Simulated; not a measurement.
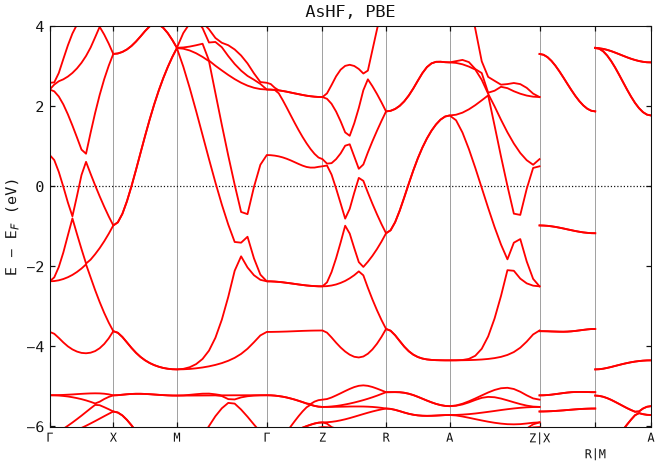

Band structure. Energies are counted from the Fermi level.

Which Bravais lattice do the labels of the path belong to?

Answer. A primitive tetragonal lattice: the path Γ–X–M–Γ–Z–R–A–Z|X–R|M–A runs through the special points of its Brillouin zone.

Calculation on AsHF, space group P4/nmm (No. 129), 6 atoms in the cell.

DFT PBE, scalar-relativistic, plane waves, PAW, no spin polarisation, 10×10×8 k mesh.

Does this material conduct, going by its bands?

Answer. A metal: 2 bands cross the Fermi level along this path.

On which lines of the path do bands cross the Fermi level?

Answer. Bands cross the Fermi level on Γ–X, X–M, M–Γ, Z–R, R–A and A–Z, and not on Γ–Z, X–R and M–A.

The structure is an invented one, so it need not be a known or stable phase.

Timing: the PBE single point behind this (6 atoms in its input) took 61 s (wall time) on one thread of Intel Xeon 6975P-C (Granite Rapids), with a peak memory of 0.63 GiB. The host was shared, so the time is rough. The program was a development build.
